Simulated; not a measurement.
# Geometry relaxation of SiO2 (part 1 of 2)

- system: SiO2 (6 atoms in the cell)
- method: DFT, r2SCAN, plane waves, PAW, no spin polarisation

The structure derives from an entry of the Crystallography Open Database.

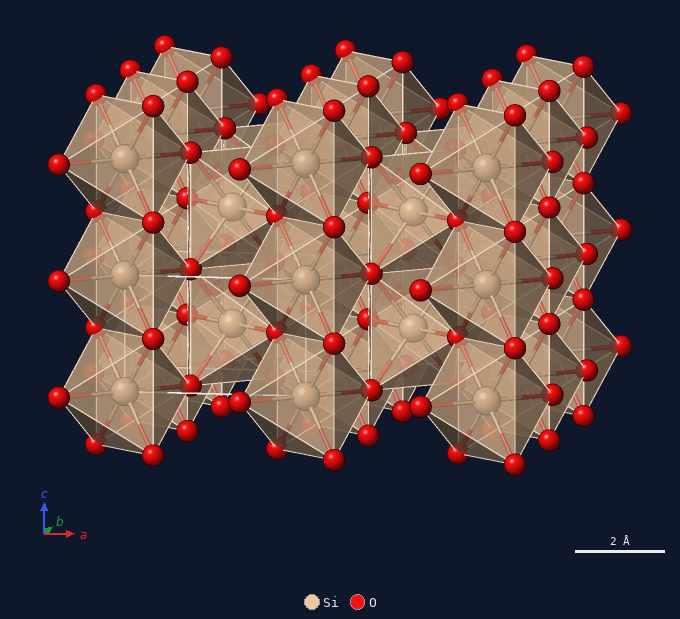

*The starting structure (polyhedral view of the cell of the calculation, repeated 2 × 2 × 2, seen slightly off an axis; polyhedra are completed across the faces of the cell).*

The input:
```yaml
crystal:
  lattice:
    - [4.14120332, 0.0, 0.0]
    - [0.0, 4.14120332, 0.0]
    - [0.0, 0.0, 2.64246701]
  atoms:
    - { symbol: Si, position: [0.0, 0.0, 0.0] }
    - { symbol: Si, position: [0.5, 0.5, 0.5] }
    - { symbol: O, position: [0.30615, 0.30615, 0.0] }
    - { symbol: O, position: [0.19385, 0.80615, 0.5] }
    - { symbol: O, position: [0.69385, 0.69385, 0.0] }
    - { symbol: O, position: [0.80615, 0.19385, 0.5] }
  symmetry: { tolerance: 0.0003 }
kpoints:
  mp_grid: { grid: [4, 4, 7], shift: [0, 0, 0] }
magnetization:
  spin_polarized: false
scf:
  occupations: { method: fermi_dirac }
hamiltonian:
  pseudopotentials: { kind: paw }
  xc: r2scan
basis:
  ecutwfc: "550 eV"
output:
  forces: true
  stress: true
  eigenvalues: true
  write_density: true
  write_potential: true
  elf: true
  volumetric_format: npy
relax:
  max_steps: 40
  cell: {}
```

Run on 1 thread of an Arm (aarch64) CPU, shared host.

Launch command:
```bash
dft run input.yaml --threads 1 --pin off --max-ram 2560MiB --backend cpu --events-out ev --progress --plain --runs-dir out
```

Output:
```
Engine: dft, aarch64-unknown-linux-gnu
Pseudopotentials: kind: paw
Pseudopotential: Si, paw, valence charge 4, recommended cutoff 500 eV (meta_gga), Si.paw
Pseudopotential: O, paw, valence charge 6, recommended cutoff 500 eV (meta_gga), O.paw
Functional definition: r2SCAN
  parameter k0 = 0.174
  parameter k1 = 0.065
  parameter a1 = 4.9479
  exchange = r2scan_x(k0 = k0, k1 = k1, a1 = a1)
  correlation = r2scan_c
Crystal: 6 atoms, lattice volume = 45.317 Å³
Basis set: ecut = 550 eV, 1307 PW (Γ), exchange–correlation on 128×128×96 points (64 copies of the dense FFT grid, shifted against one another)
Bands: 22, of which v1, the nominal top of the filled ones, is band 16 counted from 1 (15 counted from 0)
Symmetry: 16 space group operations
Space group: P42/mnm (ITA 136), of the structure as read, at distance tolerance 1.1e-3 Å
k-points: 24 of 112
Non-local potential: Si, projectors of the file, l = 0: 2, l = 1: 2, l = 2: 2
Non-local potential: O, projectors of the file, l = 0: 2, l = 1: 2, l = 2: 1
PAW form: soft (Blöchl's): semilocal exchange-correlation on the pseudo side does not see the compensation charge
PAW frozen core: Si, regenerated for the run's functional (the file was generated under x = pbe(κ = 0.804, μ = 0.2195149727645171), c = pbe(β = 0.06672455060314922))
PAW frozen core: O, regenerated for the run's functional (the file was generated under x = pbe(κ = 0.804, μ = 0.2195149727645171), c = pbe(β = 0.06672455060314922))
PAW one-centre angular grid: Si, 302 points (default); XC on 160 Gauss nodes
PAW one-centre angular grid: O, 302 points (default); XC on 160 Gauss nodes
Initial density: superposition of atomic densities (neutral atoms: chi_scale 0, normalization atom), corrected by the library's trained network
Initial wavefunctions: pseudopotential atomic-orbital guess
Functional: x = r2scan, c = r2scan; τ floored in thin density (d = 2e-4 eV/Å³)
SCF iter   1: F=—  HF=-3558.978841 eV  |F-HF|=—  |Δ(HF+E_count)|=         —  Δρ=1.23e-2  dr2=5.97e-2  dr2_τ=5.70e-1  ethr=1.77e-3  ⟨swp⟩=5.8  Hψ=2887  notcnv=0
preconditioner: auto → none  [insulator: Δε(μ)=7.031 eV  Ē_g=20.652 eV  σ=0.100 eV  W_gap=1.00  n_scr=10 (ndim 8)  ℏωp=31.2 eV  f_vac=0.000  D(μ)=0.00/eV (n_scr^D=0)  ε∞_Penn≈3.3]
SCF iter   2: F=—  HF=-3559.294527 eV  |F-HF|=—  |Δ(HF+E_count)|=   3.16e-1  Δρ=6.59e-3  dr2=7.26e-3  dr2_τ=1.52e-3  ethr=1.87e-4  ⟨swp⟩=2.0  Hψ=1206  notcnv=0  defer=42
SCF iter   3: F=—  HF=-3559.295345 eV  |F-HF|=—  |Δ(HF+E_count)|=   8.18e-4  Δρ=1.98e-3  dr2=6.22e-4  dr2_τ=1.06e-4  ethr=2.27e-5  ⟨swp⟩=2.0  Hψ=821  notcnv=0  defer=42
SCF iter   4: F=—  HF=-3559.295386 eV  |F-HF|=—  |Δ(HF+E_count)|=   4.12e-5  Δρ=1.90e-4  dr2=7.60e-6  dr2_τ=1.05e-6  ethr=1.94e-6  ⟨swp⟩=2.1  Hψ=848  notcnv=0  defer=42
SCF iter   5: F=—  HF=-3559.295387 eV  |F-HF|=—  |Δ(HF+E_count)|=   1.57e-6  Δρ=6.41e-5  dr2=1.51e-6  dr2_τ=8.14e-8  ethr=2.37e-8  ⟨swp⟩=2.0  Hψ=820  notcnv=0  defer=42
SCF iter   6: F=-3559.295387 eV  HF=-3559.295387 eV  |F-HF|=1.00e-8  |Δ(HF+E_count)|=   5.73e-9  Δρ=1.26e-5  dr2=4.81e-8  dr2_τ=1.85e-9  ethr=3.13e-10  ⟨swp⟩=12.8  Hψ=4057  notcnv=0
SCF 1 converged in 6 iterations: F = -3559.295387 eV  dr2 = 4.81e-8
  greatest PAW one-centre occupation: 0.870 electrons in one spin orbital (limit 2), on the O atom at site 4 (counted from 0), in its partial waves of l = 0
relax step   1: F+E_penalty+E_count = -3559.29538731 eV  Δ(F+E_penalty+E_count) = +0.000e0 eV  max|allowed force component| = 1.677e-1 eV/Å  Δτ_max = 0.0000 Å  P = +11.119 GPa  Ω = 45.317 Å³  (6 SCF iters, dr2 threshold 1.00e-7 eV, accepted)
Crystal: 6 atoms, lattice volume = 45.938 Å³
Basis set: ecut = 550 eV, 1339 PW (Γ), exchange–correlation on 128×128×96 points (64 copies of the dense FFT grid, shifted against one another)
Initial density: handed on by an earlier stage of this run
Initial wavefunctions: those handed on with the density
iter 1 solved again at ethr=1.46e-5 eV; its pass at ethr=3.10e-3 eV (dr2=4.68e-3 eV) is discarded
SCF iter   1: F=—  HF=-3559.325293 eV  |F-HF|=—  |Δ(HF+E_count)|=         —  Δρ=3.34e-3  dr2=4.04e-3  dr2_τ=6.16e-3  ethr=1.46e-5  ⟨swp⟩=2.2  Hψ=2663  notcnv=0
preconditioner: auto → none  [insulator: Δε(μ)=6.837 eV  Ē_g=20.378 eV  σ=0.100 eV  W_gap=1.00  n_scr=10 (ndim 8)  ℏωp=31.0 eV  f_vac=0.000  D(μ)=0.00/eV (n_scr^D=0)  ε∞_Penn≈3.3]
SCF iter   2: F=—  HF=-3559.327820 eV  |F-HF|=—  |Δ(HF+E_count)|=   2.53e-3  Δρ=9.53e-4  dr2=2.08e-4  dr2_τ=9.62e-5  ethr=1.26e-5  ⟨swp⟩=2.0  Hψ=884  notcnv=0
SCF iter   3: F=—  HF=-3559.327834 eV  |F-HF|=—  |Δ(HF+E_count)|=   1.43e-5  Δρ=3.96e-4  dr2=3.79e-5  dr2_τ=3.05e-6  ethr=6.51e-7  ⟨swp⟩=2.3  Hψ=860  notcnv=0
SCF iter   4: F=—  HF=-3559.327839 eV  |F-HF|=—  |Δ(HF+E_count)|=   4.65e-6  Δρ=7.40e-5  dr2=9.10e-7  dr2_τ=2.17e-7  ethr=1.18e-7  ⟨swp⟩=2.9  Hψ=897  notcnv=0
SCF iter   5: F=-3559.327839 eV  HF=-3559.327839 eV  |F-HF|=1.64e-9  |Δ(HF+E_count)|=   3.92e-8  Δρ=8.56e-6  dr2=2.07e-8  dr2_τ=2.12e-9  ethr=1.87e-9  ⟨swp⟩=10.9  Hψ=4047  notcnv=0
SCF 2 converged in 5 iterations: F = -3559.327839 eV  dr2 = 2.07e-8
  greatest PAW one-centre occupation: 0.869 electrons in one spin orbital (limit 2), on the O atom at site 5 (counted from 0), in its partial waves of l = 0
relax step   2: F+E_penalty+E_count = -3559.32783894 eV  Δ(F+E_penalty+E_count) = -3.245e-2 eV  max|allowed force component| = 7.164e-2 eV/Å  Δτ_max = 0.0007 Å  P = +6.056 GPa  Ω = 45.938 Å³  energy of the carried Pulay correction = -7.248e-4 eV  (5 SCF iters, dr2 threshold 6.00e-7 eV, accepted)
Crystal: 6 atoms, lattice volume = 46.704 Å³
Basis set: ecut = 550 eV, 1367 PW (Γ), exchange–correlation on 128×128×96 points (64 copies of the dense FFT grid, shifted against one another)
iter 1 solved again at ethr=1.82e-5 eV; its pass at ethr=3.10e-3 eV (dr2=5.81e-3 eV) is discarded
SCF iter   1: F=—  HF=-3559.338103 eV  |F-HF|=—  |Δ(HF+E_count)|=         —  Δρ=3.97e-3  dr2=5.85e-3  dr2_τ=8.74e-3  ethr=1.82e-5  ⟨swp⟩=1.2  Hψ=2766  notcnv=0
preconditioner: auto → none  [insulator: Δε(μ)=6.527 eV  Ē_g=20.124 eV  σ=0.100 eV  W_gap=1.00  n_scr=10 (ndim 8)  ℏωp=30.7 eV  f_vac=0.000  D(μ)=0.00/eV (n_scr^D=0)  ε∞_Penn≈3.3]
SCF iter   2: F=—  HF=-3559.341899 eV  |F-HF|=—  |Δ(HF+E_count)|=   3.80e-3  Δρ=1.14e-3  dr2=2.94e-4  dr2_τ=1.49e-4  ethr=1.82e-5  ⟨swp⟩=2.0  Hψ=912  notcnv=0
SCF iter   3: F=—  HF=-3559.341924 eV  |F-HF|=—  |Δ(HF+E_count)|=   2.52e-5  Δρ=4.73e-4  dr2=5.73e-5  dr2_τ=4.54e-6  ethr=9.18e-7  ⟨swp⟩=2.5  Hψ=881  notcnv=0
SCF iter   4: F=—  HF=-3559.341931 eV  |F-HF|=—  |Δ(HF+E_count)|=   6.72e-6  Δρ=8.65e-5  dr2=1.36e-6  dr2_τ=2.90e-7  ethr=1.79e-7  ⟨swp⟩=2.9  Hψ=902  notcnv=0
SCF iter   5: F=-3559.341931 eV  HF=-3559.341931 eV  |F-HF|=3.24e-9  |Δ(HF+E_count)|=   3.01e-8  Δρ=9.78e-6  dr2=2.80e-8  dr2_τ=3.07e-9  ethr=1.87e-9  ⟨swp⟩=11.0  Hψ=4092  notcnv=0
SCF 3 converged in 5 iterations: F = -3559.341931 eV  dr2 = 2.80e-8
  greatest PAW one-centre occupation: 0.868 electrons in one spin orbital (limit 2), on the O atom at site 5 (counted from 0), in its partial waves of l = 0
relax step   3: F+E_penalty+E_count = -3559.34193083 eV  Δ(F+E_penalty+E_count) = -1.409e-2 eV  max|allowed force component| = 2.765e-3 eV/Å  Δτ_max = 0.0003 Å  P = +0.301 GPa  Ω = 46.704 Å³  energy of the carried Pulay correction = -1.596e-3 eV  (5 SCF iters, dr2 threshold 6.00e-7 eV, accepted)
Crystal: 6 atoms, lattice volume = 46.746 Å³
iter 1 solved again at ethr=6.94e-8 eV; its pass at ethr=3.10e-3 eV (dr2=2.22e-5 eV) is discarded
SCF iter   1: F=—  HF=-3559.341933 eV  |F-HF|=—  |Δ(HF+E_count)|=         —  Δρ=2.36e-4  dr2=1.90e-5  dr2_τ=3.65e-5  ethr=6.94e-8  ⟨swp⟩=2.0  Hψ=2639  notcnv=0
preconditioner: auto → none  [insulator: Δε(μ)=6.513 eV  Ē_g=20.131 eV  σ=0.100 eV  W_gap=1.00  n_scr=10 (ndim 8)  ℏωp=30.7 eV  f_vac=0.000  D(μ)=0.00/eV (n_scr^D=0)  ε∞_Penn≈3.3]
SCF iter   2: F=—  HF=-3559.341946 eV  |F-HF|=—  |Δ(HF+E_count)|=   1.29e-5  Δρ=7.56e-5  dr2=1.13e-6  dr2_τ=5.10e-7  ethr=5.92e-8  ⟨swp⟩=2.0  Hψ=888  notcnv=0
SCF iter   3: F=-3559.341946 eV  HF=-3559.341946 eV  |F-HF|=2.26e-8  |Δ(HF+E_count)|=   1.16e-7  Δρ=3.20e-5  dr2=2.28e-7  dr2_τ=1.97e-8  ethr=1.87e-9  ⟨swp⟩=9.8  Hψ=3799  notcnv=0
SCF 4 converged in 3 iterations: F = -3559.341946 eV  dr2 = 2.28e-7
relax step   4: F+E_penalty+E_count = -3559.34194640 eV  Δ(F+E_penalty+E_count) = -1.557e-5 eV  max|allowed force component| = 9.551e-4 eV/Å  Δτ_max = 0.0002 Å  P = -0.003 GPa  Ω = 46.746 Å³  energy of the carried Pulay correction = -1.643e-3 eV  (3 SCF iters, dr2 threshold 6.00e-7 eV, accepted)
Basis set: ecut = 550 eV, 1367 PW (Γ), exchange–correlation on 144×144×96 points (64 copies of the dense FFT grid, shifted against one another)
Initial wavefunctions: pseudopotential atomic-orbital guess (no wavefunctions were taken with the density)
iter 1 solved again at ethr=1.16e-7 eV; its pass at ethr=3.10e-3 eV (dr2=3.71e-5 eV) is discarded
SCF iter   1: F=—  HF=-3559.343383 eV  |F-HF|=—  |Δ(HF+E_count)|=         —  Δρ=1.48e-4  dr2=8.12e-7  dr2_τ=3.91e-6  ethr=1.16e-7  ⟨swp⟩=3.0  Hψ=4346  notcnv=0
preconditioner: auto → none  [insulator: Δε(μ)=6.513 eV  Ē_g=20.132 eV  σ=0.100 eV  W_gap=1.00  n_scr=10 (ndim 8)  ℏωp=30.7 eV  f_vac=0.000  D(μ)=0.00/eV (n_scr^D=0)  ε∞_Penn≈3.3]
SCF iter   2: F=—  HF=-3559.343396 eV  |F-HF|=—  |Δ(HF+E_count)|=   1.27e-5  Δρ=7.50e-5  dr2=2.06e-7  dr2_τ=7.74e-7  ethr=2.54e-9  ⟨swp⟩=2.8  Hψ=901  notcnv=0
SCF iter   3: F=—  HF=-3559.343399 eV  |F-HF|=—  |Δ(HF+E_count)|=   3.58e-6  Δρ=1.35e-5  dr2=4.56e-8  dr2_τ=1.25e-8  ethr=6.44e-10  ⟨swp⟩=2.0  Hψ=910  notcnv=0
SCF iter   4: F=—  HF=-3559.343399 eV  |F-HF|=—  |Δ(HF+E_count)|=   1.33e-8  Δρ=1.46e-6  dr2=3.39e-10  dr2_τ=1.50e-10  ethr=1.43e-10  ⟨swp⟩=2.0  Hψ=818  notcnv=0
SCF iter   5: F=-3559.343399 eV  HF=-3559.343399 eV  |F-HF|=9.09e-13  |Δ(HF+E_count)|=  4.97e-10  Δρ=3.42e-7  dr2=1.88e-11  dr2_τ=9.80e-12  ethr=1.00e-12  ⟨swp⟩=6.8  Hψ=2670  notcnv=0
SCF 5 converged in 5 iterations: F = -3559.343399 eV  dr2 = 1.88e-11
relax step   5: F+E_penalty+E_count = -3559.34339929 eV  Δ(F+E_penalty+E_count) = -1.453e-3 eV  max|allowed force component| = 6.159e-4 eV/Å  Δτ_max = 0.0000 Å  P = -0.020 GPa  Ω = 46.746 Å³  stress off target by 4.30e-2 GPa  SCF on the basis re-selected at this cell (its energy is not comparable with the rows above)  (5 SCF iters)
```

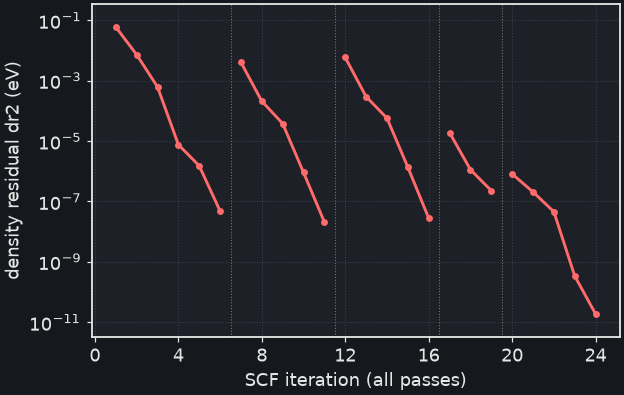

*Convergence of the self-consistent field: density residual dr2 against the SCF iteration. The dotted lines part the SCF passes of the relaxation: geometry steps, rejected trials and re-solves on a re-selected basis.*

The 5 passes take 3 to 6 iterations each, 24 in all.

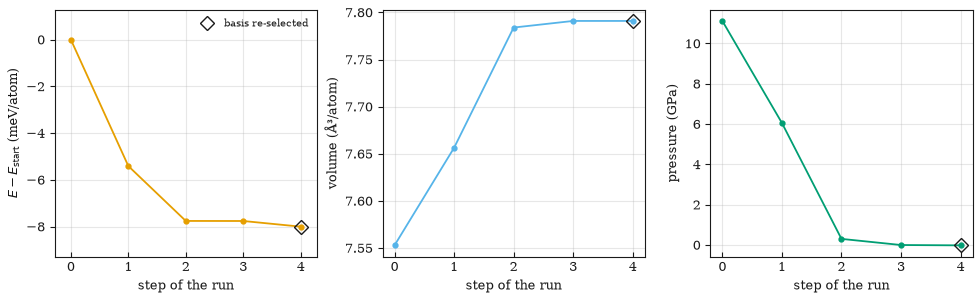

*Progress of the relaxation, step by step (the first geometry is step 0 here and step 1 in the log).*

Cost: the run behind this (6 atoms in its input) needed 22 s of wall time on one thread (processor not recorded). The program was a development build.
